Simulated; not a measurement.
# C2HBCl2: molecular dynamics

System: C2HBCl2, SMILES C#CB(Cl)Cl.
Method: RKS revPBE-d3bjatm/6-31G*.

The geometry comes from this level: PBE0-D4/def2-TZVP. Figures and captions count atoms from 1; the log counts them from 0 in places.

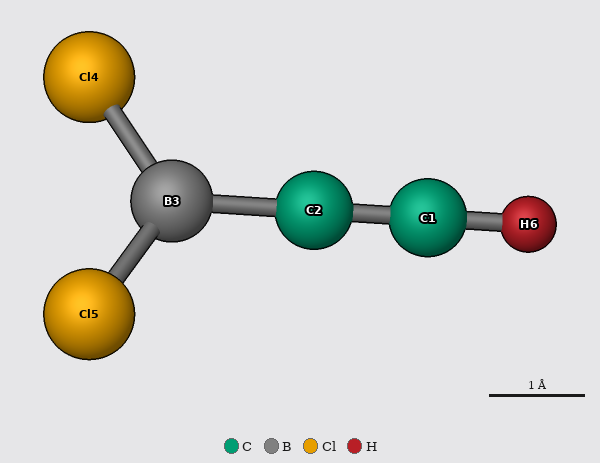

**Figure 1.** The input geometry (ball-and-stick view, seen at a tilt; atoms are numbered from 1 in the order of the input). Bond lengths as drawn: B–C 1.51 Å, B–Cl 1.74 Å, C–C 1.21 Å and C–H 1.07 Å.

**Key numbers**

| quantity | value |
| --- | --- |
| outcome | finished |
| mean temperature over the second half | 141 K |
| trajectory | 20 steps, 10 fs |
| ensemble | nvt_langevin |
| temperature in the input | 300 K |
| time step | 0.5 fs |
| potential energy (last step) | −27806.3911 eV |
| mean-field energy (last step) | −27806.0108 eV |
| dispersion energy (last step) | −0.3803 eV |
| SCF solution under orbital rotations (last step) | stable |
| largest force (length of the vector) (last step) | 2.009 eV/Å |
| dipole moment (last step) | 1.82 D |
| hardware | 4 threads of Arm Neoverse V1, 23 GiB of memory available, shared host |
| wall time | 14 s (CPU time 51 s) |
| peak memory | 0.4 GiB |

**Notes**

So short a trajectory is not equilibrated. The logged temperature at the start can lie below the typed one, since it is counted over all degrees of freedom. The mean temperature stays far from the 300 K of the thermostat over the second half: the run isn't equilibrated.

**The input**
```yaml
crystal:
  periodic: [false, false, false]
  atoms:
    - {symbol: C, position_ang: [-1.021995, 0.288042, 1.274617]}
    - {symbol: C, position_ang: [-0.279691, 0.072561, 0.349529]}
    - {symbol: B, position_ang: [0.647786, -0.196681, -0.806273]}
    - {symbol: Cl, position_ang: [0.825421, -1.813925, -1.428405]}
    - {symbol: Cl, position_ang: [1.548872, 1.107420, -1.528382]}
    - {symbol: H, position_ang: [-1.678393, 0.478581, 2.092613]}
basis:
  gaussian: {orbitals: "6-31G*"}
hamiltonian: {xc: {name: revPBE}, dispersion: d3bjatm}
md: {timestep: 0.5 fs, n_steps: 20, ensemble: nvt_langevin, temperature: 300, initial_velocities: maxwell_boltzmann, friction: 0.01, seed: 65}
```

Launch command:
```bash
dft run in.yaml --threads 4 --pin off --events-out ev --progress --plain --max-ram 10444MiB
```

**Output**
```
Functional definition: revPBE
  name "revPBE"
  cite "Zhang & Yang, Phys. Rev. Lett. 80, 890 (1998) doi:10.1103/PhysRevLett.80.890"
  cite "Perdew, Burke & Ernzerhof, Phys. Rev. Lett. 77, 3865 (1996) doi:10.1103/PhysRevLett.77.3865"
  parameter kappa = 1.245
  parameter beta = 0.06672455060314922
  exchange = pbe_x(kappa = kappa, mu = beta*pi^2/3)
  correlation = pbe_c(beta = beta)
957 factors; their error is unknown
mean field evaluation 1: about -27801.7755 eV, gradient 4.0e1 eV
mean field evaluation 2: about -27793.8659 eV, gradient 6.3e1 eV
mean field evaluation 4: about -27805.6521 eV, gradient 1.4e1 eV
mean field evaluation 8: about -27806.1033 eV, gradient 2.0e-1 eV
mean field evaluation 16: about -27806.0562 eV, gradient 7.3e-5 eV
mean field -27806.05620439 eV, -1021.8537178896 hartree, gradient 7.3e-5 eV, S^2 0.000000; 0 other end points of the search recorded, 0 dependent functions left out
the calculation of the forces begins
reference -27806.05623531 eV, -1021.8537190258 hartree; 26, 26 occupied and 59, 59 virtual orbitals, 957 factors
md step     0: t =     0.00 fs  T =   250.0 K  F+E_penalty+E_count = -27806.43609390 eV  E_kin = 0.193890 eV  (26 SCF iters)
these checks for a lower state are left out or cut short: starts, cluster_reference, orbital_swaps, neighbouring_geometries, increment
957 factors; their error is unknown
mean field -27806.04277141 eV, -1021.8532242364 hartree, gradient 1.8e-5 eV, S^2 0.000000; 0 other end points of the search recorded, 0 dependent functions left out
[... from here on the field's lines of each further geometry are left out, up to the last ...]
md step     1: t =     0.50 fs  T =   233.5 K  F+E_penalty+E_count = -27806.42299895 eV  E_kin = 0.181101 eV  (30 SCF iters)
md step     2: t =     1.00 fs  T =   210.8 K  F+E_penalty+E_count = -27806.39912889 eV  E_kin = 0.163489 eV  (30 SCF iters)
md step     3: t =     1.50 fs  T =   178.7 K  F+E_penalty+E_count = -27806.37322622 eV  E_kin = 0.138582 eV  (30 SCF iters)
md step     4: t =     2.00 fs  T =   162.4 K  F+E_penalty+E_count = -27806.35861034 eV  E_kin = 0.125953 eV  (30 SCF iters)
md step     5: t =     2.50 fs  T =   168.7 K  F+E_penalty+E_count = -27806.36243502 eV  E_kin = 0.130810 eV  (30 SCF iters)
md step     6: t =     3.00 fs  T =   173.4 K  F+E_penalty+E_count = -27806.38106908 eV  E_kin = 0.134487 eV  (30 SCF iters)
md step     7: t =     3.50 fs  T =   192.2 K  F+E_penalty+E_count = -27806.40401601 eV  E_kin = 0.149055 eV  (30 SCF iters)
md step     8: t =     4.00 fs  T =   198.2 K  F+E_penalty+E_count = -27806.42230596 eV  E_kin = 0.153752 eV  (30 SCF iters)
md step     9: t =     4.50 fs  T =   194.5 K  F+E_penalty+E_count = -27806.42850128 eV  E_kin = 0.150814 eV  (30 SCF iters)
md step    10: t =     5.00 fs  T =   180.9 K  F+E_penalty+E_count = -27806.41883162 eV  E_kin = 0.140299 eV  (30 SCF iters)
md step    11: t =     5.50 fs  T =   163.6 K  F+E_penalty+E_count = -27806.39612553 eV  E_kin = 0.126854 eV  (30 SCF iters)
md step    12: t =     6.00 fs  T =   132.9 K  F+E_penalty+E_count = -27806.36709941 eV  E_kin = 0.103037 eV  (31 SCF iters)
md step    13: t =     6.50 fs  T =   114.2 K  F+E_penalty+E_count = -27806.33818551 eV  E_kin = 0.088565 eV  (31 SCF iters)
md step    14: t =     7.00 fs  T =    96.6 K  F+E_penalty+E_count = -27806.31478078 eV  E_kin = 0.074898 eV  (31 SCF iters)
md step    15: t =     7.50 fs  T =    93.3 K  F+E_penalty+E_count = -27806.30185061 eV  E_kin = 0.072342 eV  (31 SCF iters)
md step    16: t =     8.00 fs  T =    93.6 K  F+E_penalty+E_count = -27806.30257849 eV  E_kin = 0.072605 eV  (30 SCF iters)
md step    17: t =     8.50 fs  T =   123.2 K  F+E_penalty+E_count = -27806.31736570 eV  E_kin = 0.095560 eV  (28 SCF iters)
md step    18: t =     9.00 fs  T =   152.9 K  F+E_penalty+E_count = -27806.34324096 eV  E_kin = 0.118579 eV  (30 SCF iters)
md step    19: t =     9.50 fs  T =   183.0 K  F+E_penalty+E_count = -27806.37104398 eV  E_kin = 0.141897 eV  (30 SCF iters)
the calculation of the forces begins
reference -27806.01075882 eV, -1021.8520477956 hartree; 26, 26 occupied and 59, 59 virtual orbitals, 957 factors
957 factors; their error is unknown
mean field evaluation 192: about -27806.0107 eV, gradient 3.2e-4 eV
mean field -27806.01072744 eV, -1021.8520466426 hartree, gradient 1.7e-5 eV, S^2 0.000000; 1 other end points of the search recorded, 0 dependent functions left out
the calculation of the forces begins
reference -27806.01075882 eV, -1021.8520477956 hartree; 26, 26 occupied and 59, 59 virtual orbitals, 957 factors
md step    20: t =    10.00 fs  T =   220.3 K  F+E_penalty+E_count = -27806.39106494 eV  E_kin = 0.170875 eV  (27 SCF iters)
```

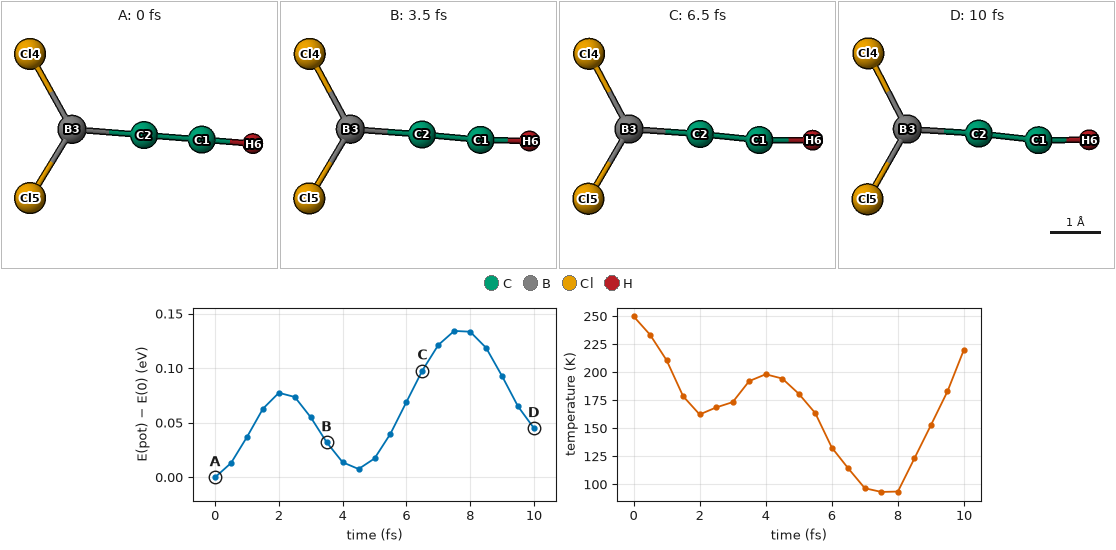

**Figure 2.** Frames of the molecular dynamics (ball-and-stick, seen at a tilt) above the curves, on which the letters mark them. The trajectory kept here has 21 frames over 10 fs. The temperature starts at 250 K, ranges from 93 to 250 K and averages 141 K over the second half. The potential energy ends 0.045 eV above its first value. After an unweighted best fit of the last frame on the first, the root-mean-square displacement is 0.05 Å.

```
Total energy: -27806.39109632 eV, -1021.8660249409 hartree
Atom 0 at    -0.990038     0.296705     1.278059 Å, force    -0.000446    -0.390584    -0.614804 eV/Å
Atom 1 at    -0.262453     0.035080     0.307634 Å, force    -1.110357     0.626896     1.552360 eV/Å
Atom 2 at     0.649387    -0.206182    -0.844836 Å, force     0.094251     0.627606     0.310865 eV/Å
Atom 3 at     0.819504    -1.821364    -1.406493 Å, force     0.268045    -1.104865    -0.655218 eV/Å
Atom 4 at     1.547483     1.138540    -1.526908 Å, force     0.227237     0.185323    -0.296636 eV/Å
Atom 5 at    -1.750571     0.386927     2.056611 Å, force     0.521271     0.055625    -0.296567 eV/Å
Dipole moment:    -0.260490     0.014885     0.275639 e Å
```

**Trajectory as extended XYZ (Å, eV, eV/Å), 16 of the 21 frames kept, from step=0 to step=20**
```
6
Properties=species:S:1:pos:R:3:forces:R:3 step=0 time_fs=0.0 energy=-27806.43609 temperature=250.0
C    -1.0220    0.2880    1.2746   -1.1699   0.3396   1.4579
C    -0.2797    0.0726    0.3495    1.2298  -0.3570  -1.5326
B     0.6478   -0.1967   -0.8063   -0.2416   0.0701   0.3011
Cl    0.8254   -1.8139   -1.4284    0.0676  -0.6315  -0.2408
Cl    1.5489    1.1074   -1.5284    0.3503   0.5102  -0.2799
H    -1.6784    0.4786    2.0926   -0.2362   0.0686   0.2943
6
Properties=species:S:1:pos:R:3:forces:R:3 step=1 time_fs=0.5 energy=-27806.42300 temperature=233.5
C    -1.0193    0.2885    1.2750   -0.6062   0.1652   0.7373
C    -0.2788    0.0709    0.3475    1.1273  -0.3171  -1.4023
B     0.6475   -0.1977   -0.8084   -0.2273   0.1191   0.3128
Cl    0.8247   -1.8140   -1.4267    0.0792  -0.6748  -0.2696
Cl    1.5483    1.1086   -1.5285    0.3457   0.4958  -0.2830
H    -1.6711    0.4666    2.0757   -0.7187   0.2119   0.9048
6
Properties=species:S:1:pos:R:3:forces:R:3 step=3 time_fs=1.5 energy=-27806.37323 temperature=178.7
C    -1.0146    0.2895    1.2759    0.5048  -0.1394  -0.6439
C    -0.2761    0.0671    0.3431    0.8209  -0.2036  -1.0149
B     0.6468   -0.1994   -0.8127   -0.1769   0.2120   0.3182
Cl    0.8237   -1.8140   -1.4232    0.1023  -0.7656  -0.3298
Cl    1.5473    1.1112   -1.5284    0.3366   0.4691  -0.2912
H    -1.6620    0.4443    2.0482   -1.5878   0.4275   1.9615
6
Properties=species:S:1:pos:R:3:forces:R:3 step=4 time_fs=2.0 energy=-27806.35861 temperature=162.4
C    -1.0124    0.2901    1.2762    0.8428  -0.2235  -1.0591
C    -0.2746    0.0648    0.3406    0.6351  -0.1341  -0.7792
B     0.6463   -0.2003   -0.8148   -0.1395   0.2628   0.3092
Cl    0.8232   -1.8138   -1.4215    0.1144  -0.8166  -0.3623
Cl    1.5471    1.1125   -1.5281    0.3295   0.4531  -0.2932
H    -1.6627    0.4338    2.0410   -1.7824   0.4584   2.1846
6
Properties=species:S:1:pos:R:3:forces:R:3 step=5 time_fs=2.5 energy=-27806.36243 temperature=168.7
C    -1.0103    0.2908    1.2763    0.9338  -0.2504  -1.1805
C    -0.2727    0.0626    0.3379    0.4468  -0.0642  -0.5412
B     0.6458   -0.2013   -0.8171   -0.1008   0.3180   0.3017
Cl    0.8226   -1.8136   -1.4198    0.1273  -0.8719  -0.3973
Cl    1.5470    1.1138   -1.5278    0.3225   0.4364  -0.2961
H    -1.6678    0.4251    2.0388   -1.7296   0.4322   2.1134
6
Properties=species:S:1:pos:R:3:forces:R:3 step=7 time_fs=3.5 energy=-27806.40402 temperature=192.2
C    -1.0053    0.2915    1.2761    0.4800  -0.1883  -0.7035
C    -0.2692    0.0581    0.3322    0.1143   0.0636  -0.1167
B     0.6450   -0.2026   -0.8217   -0.0213   0.4007   0.2744
Cl    0.8215   -1.8134   -1.4165    0.1524  -0.9652  -0.4613
Cl    1.5472    1.1166   -1.5273    0.3115   0.4074  -0.3038
H    -1.6880    0.4146    2.0468   -1.0369   0.2818   1.3109
6
Properties=species:S:1:pos:R:3:forces:R:3 step=8 time_fs=4.0 energy=-27806.42231 temperature=198.2
C    -1.0029    0.2919    1.2757    0.0841  -0.1359  -0.2860
C    -0.2674    0.0559    0.3294   -0.0471   0.1250   0.0911
B     0.6448   -0.2031   -0.8236    0.0215   0.4358   0.2499
Cl    0.8209   -1.8134   -1.4151    0.1648  -1.0064  -0.4903
Cl    1.5472    1.1180   -1.5270    0.3063   0.3924  -0.3066
H    -1.7014    0.4115    2.0555   -0.5295   0.1891   0.7418
6
Properties=species:S:1:pos:R:3:forces:R:3 step=9 time_fs=4.5 energy=-27806.42850 temperature=194.5
C    -1.0008    0.2922    1.2753   -0.3394  -0.0861   0.1553
C    -0.2652    0.0540    0.3267   -0.2217   0.1868   0.3135
B     0.6445   -0.2037   -0.8250    0.0762   0.4615   0.2072
Cl    0.8203   -1.8135   -1.4139    0.1748  -1.0376  -0.5136
Cl    1.5472    1.1194   -1.5267    0.3004   0.3768  -0.3083
H    -1.7162    0.4090    2.0667    0.0098   0.0986   0.1459
6
Properties=species:S:1:pos:R:3:forces:R:3 step=11 time_fs=5.5 energy=-27806.39613 temperature=163.6
C    -0.9969    0.2927    1.2747   -1.0804  -0.0153   0.8961
C    -0.2619    0.0501    0.3218   -0.5244   0.2962   0.7045
B     0.6438   -0.2048   -0.8271    0.1834   0.5085   0.1168
Cl    0.8196   -1.8138   -1.4122    0.1926  -1.0878  -0.5531
Cl    1.5470    1.1221   -1.5260    0.2836   0.3400  -0.3054
H    -1.7468    0.4055    2.0889    0.9452  -0.0416  -0.8590
6
Properties=species:S:1:pos:R:3:forces:R:3 step=12 time_fs=6.0 energy=-27806.36710 temperature=132.9
C    -0.9952    0.2932    1.2744   -1.3328  -0.0034   1.1275
C    -0.2609    0.0479    0.3195   -0.6462   0.3469   0.8656
B     0.6435   -0.2052   -0.8284    0.2256   0.5329   0.0834
Cl    0.8193   -1.8140   -1.4114    0.2020  -1.1099  -0.5718
Cl    1.5470    1.1237   -1.5260    0.2722   0.3184  -0.3008
H    -1.7600    0.4040    2.0974    1.2792  -0.0848  -1.2039
6
Properties=species:S:1:pos:R:3:forces:R:3 step=13 time_fs=6.5 energy=-27806.33819 temperature=114.2
C    -0.9940    0.2937    1.2741   -1.4932  -0.0091   1.2561
C    -0.2603    0.0455    0.3172   -0.7599   0.3977   1.0179
B     0.6434   -0.2057   -0.8298    0.2579   0.5582   0.0598
Cl    0.8191   -1.8143   -1.4107    0.2120  -1.1305  -0.5903
Cl    1.5470    1.1254   -1.5261    0.2604   0.2959  -0.2954
H    -1.7710    0.4024    2.1035    1.5228  -0.1121  -1.4481
6
Properties=species:S:1:pos:R:3:forces:R:3 step=15 time_fs=7.5 energy=-27806.30185 temperature=93.3
C    -0.9922    0.2943    1.2740   -1.5855  -0.0469   1.2596
C    -0.2601    0.0411    0.3133   -0.9358   0.4846   1.2588
B     0.6434   -0.2064   -0.8332    0.2902   0.5972   0.0509
Cl    0.8188   -1.8157   -1.4093    0.2300  -1.1481  -0.6194
Cl    1.5469    1.1291   -1.5262    0.2363   0.2484  -0.2852
H    -1.7850    0.4002    2.1069    1.7648  -0.1353  -1.6646
6
Properties=species:S:1:pos:R:3:forces:R:3 step=16 time_fs=8.0 energy=-27806.30258 temperature=93.6
C    -0.9916    0.2946    1.2744   -1.4915  -0.0837   1.1085
C    -0.2604    0.0394    0.3115   -1.0067   0.5244   1.3627
B     0.6440   -0.2065   -0.8354    0.2791   0.6079   0.0725
Cl    0.8188   -1.8166   -1.4086    0.2389  -1.1474  -0.6303
Cl    1.5469    1.1311   -1.5265    0.2292   0.2299  -0.2835
H    -1.7864    0.3996    2.1036    1.7511  -0.1311  -1.6299
6
Properties=species:S:1:pos:R:3:forces:R:3 step=17 time_fs=8.5 energy=-27806.31737 temperature=123.2
C    -0.9910    0.2951    1.2750   -1.3075  -0.1355   0.8662
C    -0.2609    0.0379    0.3100   -1.0482   0.5566   1.4309
B     0.6451   -0.2064   -0.8376    0.2462   0.6125   0.1158
Cl    0.8187   -1.8176   -1.4079    0.2478  -1.1411  -0.6393
Cl    1.5470    1.1330   -1.5268    0.2271   0.2168  -0.2852
H    -1.7837    0.3976    2.0964    1.6346  -0.1094  -1.4883
6
Properties=species:S:1:pos:R:3:forces:R:3 step=19 time_fs=9.5 energy=-27806.37104 temperature=183.0
C    -0.9903    0.2963    1.2769   -0.5482  -0.2980  -0.0157
C    -0.2619    0.0357    0.3080   -1.1150   0.6135   1.5451
B     0.6477   -0.2062   -0.8424    0.1579   0.6229   0.2318
Cl    0.8191   -1.8200   -1.4069    0.2620  -1.1199  -0.6517
Cl    1.5473    1.1368   -1.5270    0.2250   0.1937  -0.2912
H    -1.7650    0.3903    2.0718    1.0183  -0.0121  -0.8183
6
Properties=species:S:1:pos:R:3:forces:R:3 step=20 time_fs=10.0 energy=-27806.39106 temperature=220.3
C    -0.9900    0.2967    1.2781   -0.0004  -0.3906  -0.6148
C    -0.2625    0.0351    0.3076   -1.1104   0.6269   1.5524
B     0.6494   -0.2062   -0.8448    0.0943   0.6276   0.3109
Cl    0.8195   -1.8214   -1.4065    0.2680  -1.1049  -0.6552
Cl    1.5475    1.1385   -1.5269    0.2272   0.1853  -0.2966
H    -1.7506    0.3869    2.0566    0.5213   0.0556  -0.2966
```

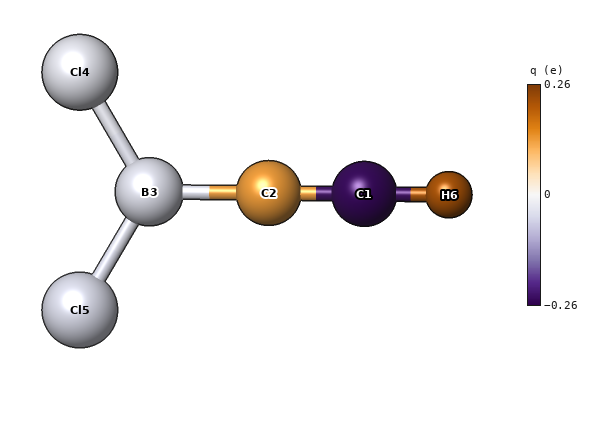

**Figure 3.** Mulliken charges, as the colour of each atom (ball-and-stick view, seen on its broad side; atoms are numbered from 1 in the order of the input). By element: C −0.25 to +0.13, B −0.03, Cl −0.05 to −0.03 and H +0.22 e.
